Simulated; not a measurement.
# Neighbours in MnAu, shell by shell

MnAu (space group Pm3̄m, No. 221), a = 3.138 Å. This is the relaxed structure, by PBEsol.

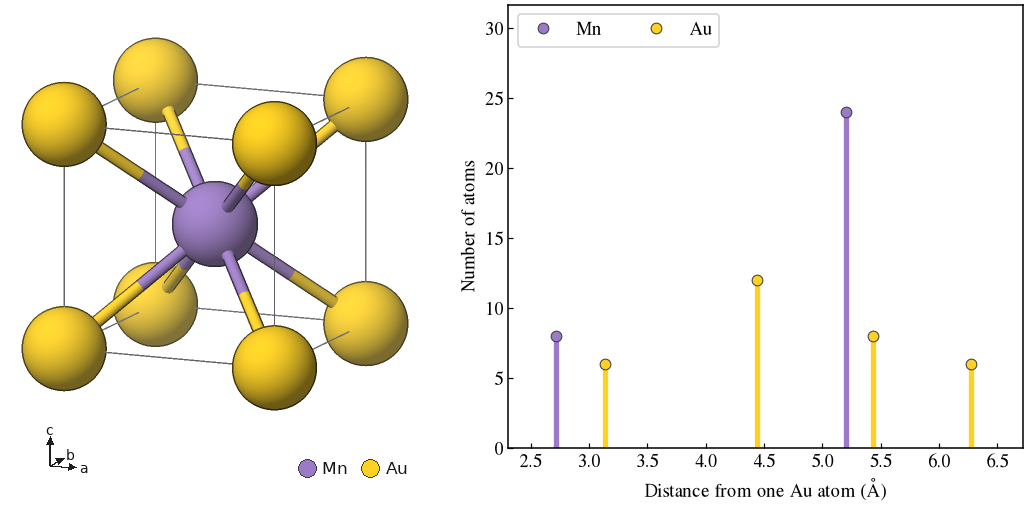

Counting outward from one Au, the atoms come in shells: 8 Mn at 2.72 Å, 6 Au at 3.14 Å, 12 Au at 4.44 Å and 24 Mn at 5.20 Å. A pair distribution function has its peaks at these distances, each broadened by the atoms' motion. The nearest other Au atoms lie 3.14 Å away, 1.15 times as far as the first shell.

| distance (Å) | element | atoms |
| --- | --- | --- |
| 2.717 | Mn | 8 |
| 3.138 | Au | 6 |
| 4.437 | Au | 12 |
| 5.203 | Mn | 24 |
| 5.435 | Au | 8 |
| 6.275 | Au | 6 |

Whether MnAu takes this structure at room conditions isn't tested here.

Run time: 34 s on 4 threads of Arm Neoverse V1, shared host (cell relaxation, PBEsol, spin-polarised, MnAu, 4 atoms, k-mesh 16×16×16, cutoff 420 eV).
